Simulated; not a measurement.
# Monte Carlo simulation of the spins in TiCo₃

TiCo₃ (space group Pm3̄m, No. 221), with a = 3.571 Å. Classical Heisenberg spins (648 of them), simulated by Monte Carlo with exchange couplings computed with PBEsol.

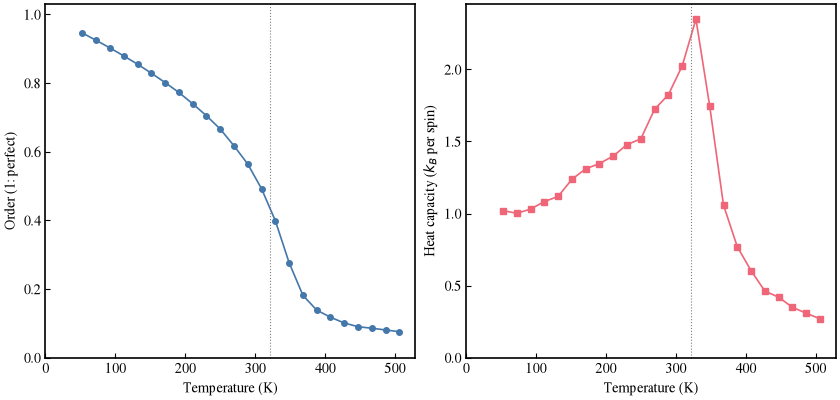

The heat capacity peaks near 322 K, where the ferrimagnetic order breaks down; the grid of temperatures makes this uncertain by some 20 K. Mean-field theory with the same couplings puts the transition at 441 K, about 40 % higher, because it leaves out the fluctuations of neighbouring spins. Couplings and temperature belong to the order that was computed; the real material may order differently. Above the peak a little order remains because the simulated piece of crystal is finite, and the scatter of the points is statistical. Towards low temperature the heat capacity tends to one k_B per spin, not to zero: the spins are classical vectors.

Cost of the run (SCF, exchange couplings and bands, from a saved state, PBEsol, spin-polarised, TiCo3, 4 atoms, k-mesh 12×12×12, cutoff 420 eV): 24 min of wall time on 4 threads of Arm Neoverse V1, shared host. The earlier runs whose files it reads are not counted.
